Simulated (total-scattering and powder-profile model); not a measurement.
# What X-rays and neutrons weigh differently in AlFe₃C

AlFe₃C in the cubic space group Pm3̄m; a = 3.790 Å (computed by DFT). Both functions were computed from this structure, cut at Q = 40 Å⁻¹.

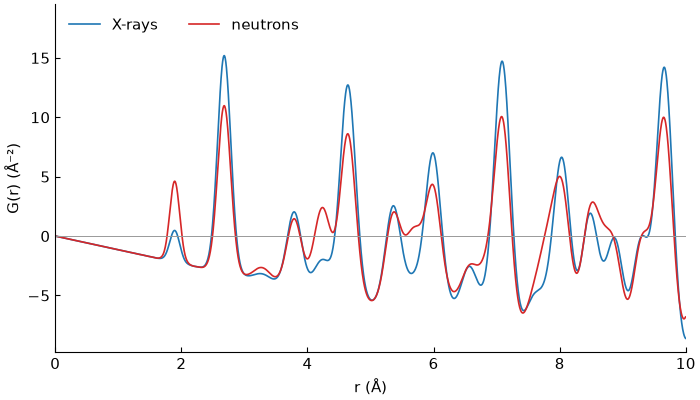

Every pair of atoms contributes at the same distance to both curves, but not with the same weight, since it counts by the product of what both atoms scatter. C–C pairs, nearest at 3.79 Å, have a weight of 0.10 with X-rays and 0.75 with neutrons (1 would be a pair of average scatterers). X-rays weigh atoms by their electrons (Fe 26, Al 13 and C 6), neutrons by nuclear scattering lengths (Fe 9.4 fm, Al 3.4 fm and C 6.6 fm). The run says nothing on whether this crystal structure is the stable one.
